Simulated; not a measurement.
# K_Pd in K2PdCl4 (P4/mmm), charge 0, part 2 of 3

Aim: the structure, spin and electronic states of K_Pd in K2PdCl4 (P4/mmm) with charge 0. The model is a cell of 56 host atoms with 1 Pd taken out and 1 K put in.

Plane-wave PAW DFT, PBEsol; relaxation and single points of a defect supercell.

So far: The starting structure; Geometry, PBEsol.

## Step 3: Relaxation

Level of this step: plane-wave PAW DFT, PBEsol; relaxation of all atoms of a defect supercell.

Each atom starts 0.05 Å or so off its site in a random direction: a symmetric start keeps its symmetry, and would miss off-centre moves and Jahn–Teller distortions. Forces are taken at one point at (¼, ¼, ¼). The electron count is odd, so at least one spin is unpaired; this run locks the moment at 1 μB.

Run again with a Fermi–Dirac width of 0.01 eV in place of fixed occupations.

Input file q0_M1.relax_smeared/input.yaml:

```yaml
crystal:
  lattice:
    - [6.99361511, 6.99361511, 0.0]
    - [-6.99361511, 6.99361511, 0.0]
    - [0.0, 0.0, 4.08812543]
  atoms:
    - { symbol: K, position: [0.25, 0.75, 0.5] }
    - { symbol: K, position: [0.75, 0.25, 0.5] }
    - { symbol: K, position: [0.25, 0.25, 0.5] }
    - { symbol: K, position: [0.75, 0.75, 0.5] }
    - { symbol: Pd, position: [0.0, 0.0, 0.0] }
    - { symbol: Pd, position: [0.5, 0.5, 0.0] }
    - { symbol: Cl, position: [0.0, 0.76809166, 0.0] }
    - { symbol: Cl, position: [0.5, 0.26809166, 0.0] }
    - { symbol: Cl, position: [0.23190834, 0.0, 0.0] }
    - { symbol: Cl, position: [0.73190834, 0.5, 0.0] }
    - { symbol: Cl, position: [0.26809166, 0.5, 0.0] }
    - { symbol: Cl, position: [0.76809166, 0.0, 0.0] }
    - { symbol: Cl, position: [0.0, 0.23190834, 0.0] }
    - { symbol: Cl, position: [0.5, 0.73190834, 0.0] }
  supercell: [1, 1, 4]
  defects: [{ substitution: { at: 33, symbol: K } }]
basis:
  ecutwfc: 420
  xc_grid: 2
hamiltonian:
  xc: pbesol
kpoints:
  mp_grid: { grid: [1, 1, 1], shift: [0.25, 0.25, 0.25] }
magnetization:
  spin_polarized: true
  initial_magnetization: 1
  spin_locking: { lock_magnetization: hard }
scf:
  occupations: { method: fermi_dirac, width: 0.01 }
  max_iter: 100
output:
  forces: true
  charged_corrections: { epsilon: [2.99, 2.99, 2.47], static_epsilon: [5.62, 5.62, 4.55] }
relax:
  f_tol: 0.02
  max_steps: 80
  random_displacement: { amplitude: 0.05, seed: 6689 }
checkpoint:
  write: "../q0_M1.relax_smeared.run"
  compress: false
  write_wavefunctions: true
  write_every: 100000
```

Command:

```console
> dft run input.yaml --threads 4 --pin off --max-ram 7536MiB --backend cpu --events-out ev --progress --plain --runs-dir out
```

Numbers of over 12 decimals in the logs are rounded to 6 here.

The log of the run:

```text
[...]
Crystal: 56 atoms, lattice volume = 1599.623 Å³
Basis set: ecut = 420 eV, 31131 PW (Γ), exchange–correlation on 144×144×240 points (8 copies of the dense FFT grid, shifted against one another)
Bands: 308, of which v1, the nominal top of the filled ones, is band 252 counted from 1 (251 counted from 0)
Symmetry: 1 space group operations
k-points: 1
[...]
Starting moments: Σ|m| = 1 μB on 56 of 56 sites
[...]
SCF iter   1: F=—  HF=-108190.120435 eV  |F-HF|=—  |Δ(HF+E_count)|=         —  Δρ=4.22e-2 (↑3.95e-2 ↓4.22e-2)  dr2=2.04e2  dr2_m=2.38e-1  M=1.000 μB ∫|m|=1.040 μB  β_m=0.30  ethr=3.10e-3  ⟨swp⟩=8.0  Hψ=2788  notcnv=0  defer=58
[...]
spin=Collinear: Kerker preconditioning applied to the charge; magnetization (m = ρ↑ − ρ↓) channel mixes plain (no charge-response kernel on spin).
SCF iter   2: F=—  HF=-108163.510131 eV  |F-HF|=—  |Δ(HF+E_count)|=    2.66e1  Δρ=2.24e-2 (↑2.11e-2 ↓2.24e-2)  dr2=6.63e1  dr2_m=1.32e-1  M=1.000 μB ∫|m|=1.031 μB  β_m=0.42  ethr=3.10e-3  ⟨swp⟩=3.0  Hψ=1242  notcnv=0  defer=96
[...]
SCF iter  20: F=-108138.507374 eV  HF=-108138.507374 eV  |F-HF|=2.15e-8  |Δ(HF+E_count)|=   1.32e-7  Δρ=1.72e-6 (↑5.33e-7 ↓1.72e-6)  dr2=1.08e-7  dr2_m=1.16e-8  M=1.000 μB ∫|m|=1.040 μB  ethr=1.12e-9  ⟨swp⟩=2.0  Hψ=1122  notcnv=0
SCF 1 converged in 20 iterations: F = -108138.507374 eV  dr2 = 1.08e-7
[...]
relax step   1: F+E_penalty+E_count = -108138.50737393 eV  Δ(F+E_penalty+E_count) = +0.000e0 eV  max|allowed force component| = 3.471e0 eV/Å  Δτ_max = 0.0000 Å  (20 SCF iters, dr2 threshold 1.00e-5 eV, accepted)
[... the SCF cycles and remarks between the steps are left out from here to the last step ...]
relax step   2: F+E_penalty+E_count = -108141.07406258 eV  Δ(F+E_penalty+E_count) = -2.567e0 eV  max|allowed force component| = 1.687e0 eV/Å  Δτ_max = 0.1954 Å  (15 SCF iters, dr2 threshold 1.00e-4 eV, accepted)
relax step   3: F+E_penalty+E_count = -108142.21858406 eV  Δ(F+E_penalty+E_count) = -1.145e0 eV  max|allowed force component| = 6.579e-1 eV/Å  Δτ_max = 0.1950 Å  (20 SCF iters, dr2 threshold 1.00e-4 eV, accepted)
relax step   4: F+E_penalty+E_count = -108142.57812431 eV  Δ(F+E_penalty+E_count) = -3.595e-1 eV  max|allowed force component| = 7.006e-2 eV/Å  Δτ_max = 0.2000 Å  (23 SCF iters, dr2 threshold 6.59e-5 eV, accepted)
relax step   5: F+E_penalty+E_count = -108142.58930811 eV  Δ(F+E_penalty+E_count) = -1.118e-2 eV  max|allowed force component| = 6.250e-2 eV/Å  Δτ_max = 0.0787 Å  (18 SCF iters, accepted)
relax step   6: F+E_penalty+E_count = -108142.59436828 eV  Δ(F+E_penalty+E_count) = -5.060e-3 eV  max|allowed force component| = 7.775e-2 eV/Å  Δτ_max = 0.0541 Å  (24 SCF iters, accepted)
relax step   7: F+E_penalty+E_count = -108142.61346152 eV  Δ(F+E_penalty+E_count) = -1.909e-2 eV  max|allowed force component| = 8.215e-2 eV/Å  Δτ_max = 0.1995 Å  (17 SCF iters, dr2 threshold 4.81e-6 eV, accepted)
relax step   8: F+E_penalty+E_count = -108142.63213609 eV  Δ(F+E_penalty+E_count) = -1.867e-2 eV  max|allowed force component| = 5.243e-2 eV/Å  Δτ_max = 0.1985 Å  (22 SCF iters, dr2 threshold 6.75e-6 eV, accepted)
relax step   9: F+E_penalty+E_count = -108142.64372035 eV  Δ(F+E_penalty+E_count) = -1.158e-2 eV  max|allowed force component| = 4.952e-2 eV/Å  Δτ_max = 0.1954 Å  (20 SCF iters, dr2 threshold 1.12e-6 eV, accepted)
relax step  10: F+E_penalty+E_count = -108142.64837035 eV  Δ(F+E_penalty+E_count) = -4.650e-3 eV  max|allowed force component| = 9.986e-3 eV/Å  Δτ_max = 0.0264 Å  (25 SCF iters, dr2 threshold 9.99e-7 eV, accepted)
[...]
SCF iter   3: F=-108142.648370 eV  HF=-108142.648370 eV  |F-HF|=1.13e-8  |Δ(HF+E_count)|=  2.33e-10  Δρ=1.31e-7 (↑1.14e-7 ↓1.31e-7)  dr2=1.60e-8  dr2_m=1.93e-11  M=1.000 μB ∫|m|=1.046 μB  ethr=4.41e-12  ⟨swp⟩=1.0  Hψ=1142  notcnv=0
SCF 11 converged in 3 iterations: F = -108142.648370 eV  dr2 = 1.60e-8
relax step  11: F+E_penalty+E_count = -108142.64837038 eV  Δ(F+E_penalty+E_count) = -2.935e-8 eV  max|allowed force component| = 9.989e-3 eV/Å  Δτ_max = 0.0000 Å  (3 SCF iters, accepted)
NSCF: frozen V_eff on 1 k-points
the band table was solved once a step of the walk had ended and its energy, with any forces and stress, was formed, with the checks that follow a solve (2695 applications of the Hamiltonian). They found nothing against the state; [...]
SCF converged after 3 iterations
Magnetization: 1.0000 μB (252.0000 up, 251.0000 down)
Absolute magnetization: 1.0450 μB (∫|ρ↑−ρ↓|, with the PAW one-centre terms)
[...]
Per-site moments (μB) at R_I (Å): [(2.3130768404321448e-5, 1.307973), (2.3124076299994955e-5, 1.307897), (0.000121335, 1.307385), [... 53 left out ...]
Free energy (F): -108142.648370 eV
[...]
Internal energy: -108142.630251 eV  (E = F + TS)
E sigma→0 (E₀):  -108142.639311 eV
Entropy (-TS):   -0.018119 eV (-0.324 meV/atom)
Fermi energy:    2.512434 (↑ 3.384098, ↓ 2.512354) eV
[...]
--- Forces (eV/Å), atoms counted from 1 ---
  atom   1  K      0.00007750     0.00009126    -0.00730407
  atom   2  K      0.00029184    -0.00025713    -0.00669143
  [... 12 atoms left out ...]
  atom  15  K     -0.00266710     0.00049221     0.00000075
  atom  16  K      0.00288086    -0.00089273     0.00063376
  [... 13 atoms left out ...]
  atom  30  K      0.00164739     0.00011232     0.00397963
  atom  31  K     -0.00058738    -0.00166260     0.00389966
  atom  32  K      0.00033533     0.00178173     0.00344448
  [... 1 atom left out ...]
  atom  34  K     -0.00128674     0.00061596     0.00951935
  [... 1 atom left out ...]
  atom  36  Cl     0.00062257    -0.00183783    -0.00708249
  [... 1 atom left out ...]
  atom  38  Cl    -0.00051389     0.00324469    -0.00749104
  atom  39  Cl     0.00053058    -0.00235777    -0.00740793
  [... 2 atoms left out ...]
  atom  42  Cl    -0.00073150     0.00074465    -0.00680036
  [... 14 atoms left out ...]
  max |Σ_I F_I| component: 1.06e-4 eV/Å
--- Band table (eV) ---
[...]
--- Relaxed structure (11 steps of the walk, 11 accepted, 0 SCFs on fresh bases) ---
  F+E_penalty+E_count = -108142.64837038 eV   max|allowed force component| = 9.989e-3 eV/Å
  atoms:
    - { symbol: K, position: [0.247944, 0.752288, 0.125008] }
    - { symbol: K, position: [0.751147, 0.249142, 0.124974] }
    [... 12 atoms left out ...]
    - { symbol: K, position: [0.260302, 0.740412, 0.379724] }
    - { symbol: K, position: [0.739296, 0.261544, 0.379669] }
    [... 13 atoms left out ...]
    - { symbol: K, position: [0.754465, 0.245366, 0.617852] }
    - { symbol: K, position: [0.244799, 0.245821, 0.617677] }
    - { symbol: K, position: [0.754489, 0.755690, 0.617581] }
    [... 1 atom left out ...]
    - { symbol: K, position: [0.499583, 0.500653, 0.551854] }
    [... 1 atom left out ...]
    - { symbol: Cl, position: [0.499687, 0.221085, 0.501893] }
    [... 1 atom left out ...]
    - { symbol: Cl, position: [0.779282, 0.500598, 0.502133] }
    - { symbol: Cl, position: [0.219956, 0.500909, 0.501966] }
    [... 2 atoms left out ...]
    - { symbol: Cl, position: [0.499567, 0.780386, 0.502095] }
    [... 14 atoms left out ...]
```

Elapsed: 17 min, on 4 threads of Arm Neoverse V2, shared host; peak memory 4.9 GiB; 67 min of CPU time.

Step by step:

```
step  energy less that of the first step (eV)  largest force component (eV/Å)
   1                                   0.0000                          3.4708
   2                                  -2.5667                          1.6865
   3                                  -3.7112                          0.6579
   4                                  -4.0708                          0.0701
   5                                  -4.0819                          0.0625
   6                                  -4.0870                          0.0778
   7                                  -4.1061                          0.0822
   8                                  -4.1248                          0.0524
   9                                  -4.1363                          0.0495
  10                                  -4.1410                          0.0100
  11                                  -4.1410                          0.0100
```

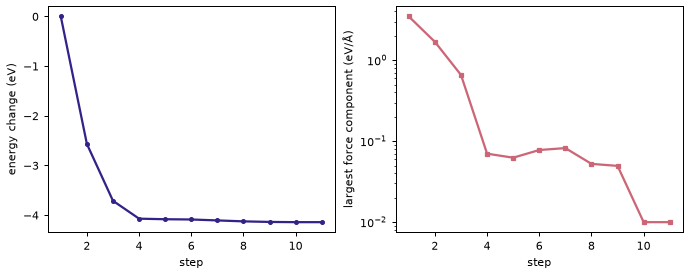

Energy and largest force along the relaxation.

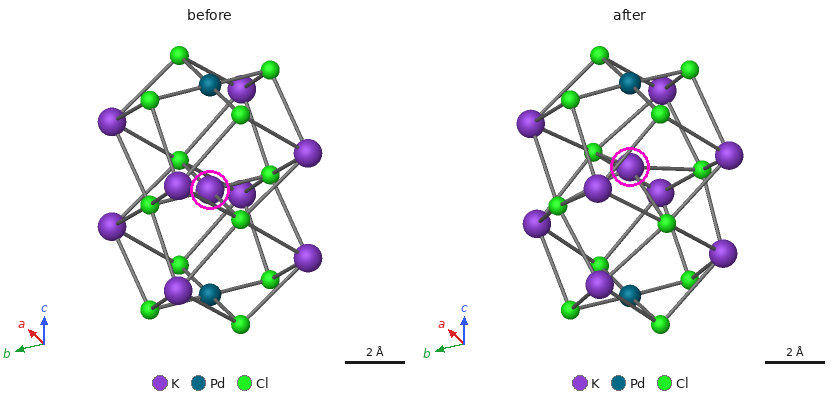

Before and after: the atoms that start within 5 Å of the centre. K34, which moves most, is ringed if it is among them.

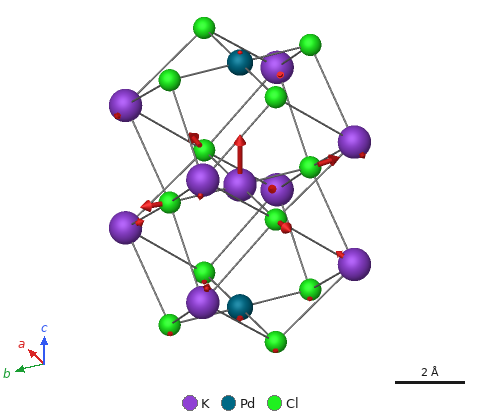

Displacements in the relaxation from the typed sites near the centre, exaggerated, the mean shift taken out; the longest in the cell stands for 0.86 Å.

The atoms that moved most (Å, from the sites as typed, ahead of the random displacement, the mean shift of all atoms taken out):

```
atom      dx      dy     dz  length
 K34   0.001   0.000  0.858   0.858
Cl38   0.335   0.334  0.045   0.475
Cl42  -0.334   0.334  0.045   0.474
Cl36   0.335  -0.333  0.041   0.474
Cl39  -0.335  -0.332  0.042   0.474
 K18   0.001  -0.151  0.089   0.176
 K17  -0.001   0.150  0.091   0.175
 K15   0.147   0.003  0.088   0.171
```

The largest force component ends at 0.0100 eV/Å, within the tolerance of 0.02 eV/Å. The energy fell by 4.14 eV, counted from the randomly displaced start.

Neighbours of K34 at the end:

```
atom  distance (Å)
Cl36         2.883
Cl38         2.883
Cl39         2.883
Cl42         2.884
Pd48         3.292
 K31         3.723
 K32         3.725
 K30         3.728
 K29         3.729
```

[end of part 2 of 3]

[Logs are printed without paths, hosts, clocks, repeated set-up lines and the standing remarks that a program may print on its own settings, such as how far it seeks lower states.]

[Hosts, paths, dates, database ids (printed as entryN), source tags and the programs' standing remarks are cut or masked in the printed files.]

[A defect's name tells the site on which it was built; relaxed atoms can leave that site.]

[For some hosts the program warned that the k-mesh of the response run may be too coarse for force constants and the static dielectric constant; such warnings are not shown here.]
